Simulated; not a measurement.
# Structure of Ti₆O

Ti₆O, trigonal, space group P3̄1c (No. 163), with a = 5.053 Å and c = 9.369 Å. This is the relaxed structure, by PBEsol.

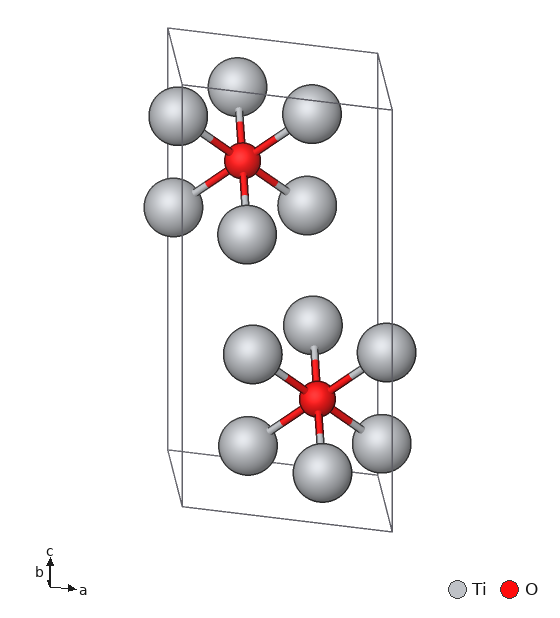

The frame is the conventional cell.

## Questions

1. How many O atoms surround each Ti, and how far away?
2. And seen from O: to which atoms is it bound?
3. Which formula do these two numbers give?

## Answers

1. One O, 2.07 Å away.
2. To six Ti.
3. Each Ti has 1 bonds to O and each O has 6 to Ti, so there are 1/6 O for each Ti: Ti₆O.

The structure is taken as given: this run doesn't tell whether it is the form that the compound takes at room conditions.

The run (cell relaxation, PBEsol, Ti6O, 14 atoms, k-mesh 9×9×4, cutoff 420 eV) took 79 s on 4 threads of Arm Neoverse V1, shared host.
